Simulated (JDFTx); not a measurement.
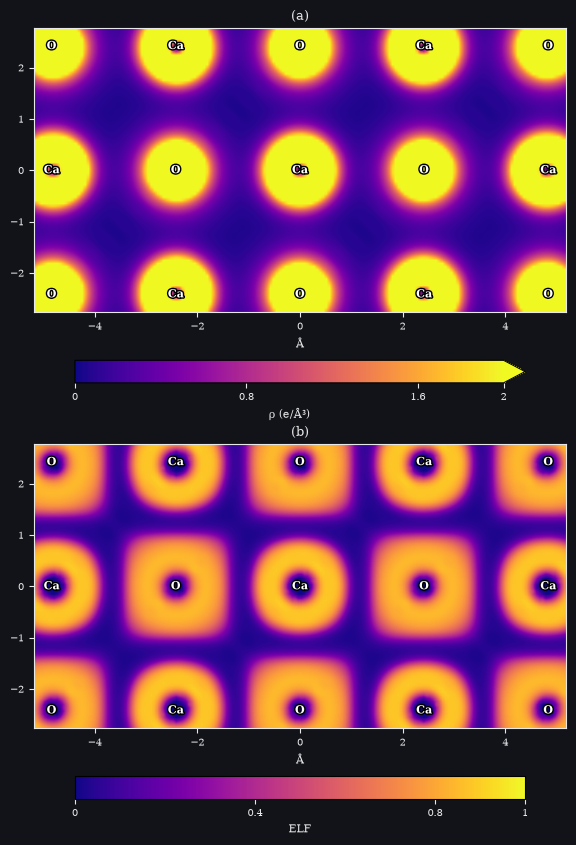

CaO. (a) valence electron density; (b) electron localisation function on the (100) plane of the conventional cell.

Space group Fm-3m; a structure from a database of computed crystals, not necessarily the ambient phase; computed pressure about 3 GPa in this cell.

Method: Kohn-Sham DFT of a periodic cell, RPBE, PseudoDojo-SR-PBE-0.5-standard in JDFTx.

The density is the valence pseudo-density of a pseudopotential calculation; it isn't the true density close to the nuclei.

```cif
data_structure
_symmetry_space_group_name_H-M 'P 1'
_symmetry_Int_Tables_number 1
_cell_length_a 4.8389
_cell_length_b 4.8389
_cell_length_c 4.8389
_cell_angle_alpha 90.000
_cell_angle_beta 90.000
_cell_angle_gamma 90.000
_cell_volume 113.31
loop_
_atom_site_label
_atom_site_type_symbol
_atom_site_fract_x
_atom_site_fract_y
_atom_site_fract_z
_atom_site_occupancy
Ca1 Ca 0.00000 0.00000 0.00000 1
Ca2 Ca 0.50000 0.50000 0.00000 1
Ca3 Ca 0.50000 0.00000 0.50000 1
Ca4 Ca 0.00000 0.50000 0.50000 1
O1 O 0.50000 0.00000 0.00000 1
O2 O 0.00000 0.50000 0.00000 1
O3 O 0.00000 0.00000 0.50000 1
O4 O 0.50000 0.50000 0.50000 1
```

### Describe what can be read from this map.

The plane passes through Ca and O nuclei.
Ca–O (2.42 Å): ρ is about 0.24 e/Å³ halfway; the ELF is about 0.10 at the midpoint; an ionic contact with no shared pair.
Between the atoms the lowest density in this plane is 0.05 e/Å³.
The features right at Ca lie inside the core regions, where the map follows smoothed inner orbitals and isn't to be read closely.

Run time: the RPBE equation of state behind this (2 atoms in its input) took 1.8 min on one thread of Arm Neoverse V1. The command was `jdftx -c 1 -i CaO.in -o CaO.out`. The host was shared with other jobs, which can slow a run.
